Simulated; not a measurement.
# Charge states of V_Al–V_O in Al₂O₃

A pair of an Al vacancy and an O vacancy (V_Al–V_O) in Al₂O₃ (R3̄c), in a supercell of 80 atoms. The energies are LDA results of an electronic-structure code, at geometries from PBEsol. Formation energies are given under Al-rich conditions. The solid line is the lowest formation energy, dotted lines continue each charge state, and the slope is the charge.

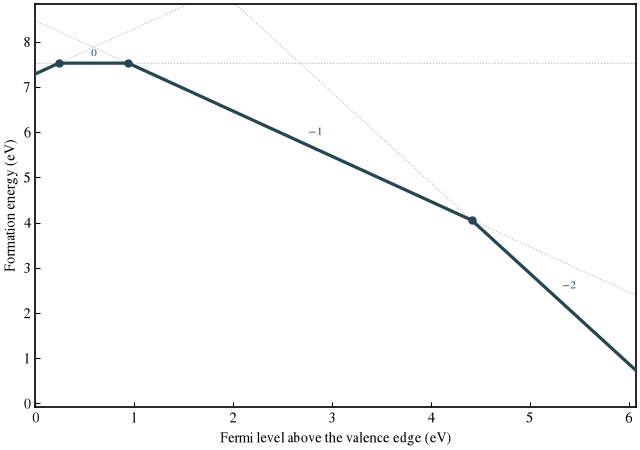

From the valence edge to the conduction edge the lowest charge state goes +1 → 0 → −1 → −2. The transition levels are ε(+1/0) = 0.24 eV, ε(0/−1) = 0.94 eV and ε(−1/−2) = 4.41 eV, counted from the valence edge.

Charge states from +1 to −2 were run. The corrections for finite cell size reach 1.68 eV. LDA gives a gap of 6.07 eV, probably less than the measured one, and it can misplace deep levels by an eV or more. Compounds other than the host aren't considered in these limits.

Unless a measurement is named, the values are calculated.

Measured cost of this study's runs, whether or not they are used above, all on 4 threads of Arm Neoverse V2, shared host:

| run | level | formula | atoms | charge | k-mesh | cutoff | wall time |
| --- | --- | --- | --- | --- | --- | --- | --- |
| SCF | LDA, spin-polarised | Al31O47 | 78 | -2 | 1×1×1 | 420 eV | 27 s |
| SCF | LDA | Al31O47 | 78 | -1 | 1×1×1 | 420 eV | 11 s |
| SCF | LDA, spin-polarised | Al31O47 | 78 | -1 | 1×1×1 | 420 eV | 38 s |
| SCF | LDA, spin-polarised | Al31O47 | 78 | 0 | 1×1×1 | 420 eV | 37 s |
| SCF | LDA | Al31O47 | 78 | +1 | 1×1×1 | 420 eV | 14 s |
| SCF | LDA, spin-polarised | Al31O47 | 78 | +1 | 1×1×1 | 420 eV | 42 s |
| SCF and bands | LDA | Al2O3 | 10 | 0 | 2×2×2 | 420 eV | 2.4 s |
| place-levels (post-processing) | LDA | Al31O47 | 78 | 0 | – | – | 0.35 s |

Each time is that of one step. Some steps read the files of earlier runs, which need not all be listed here.
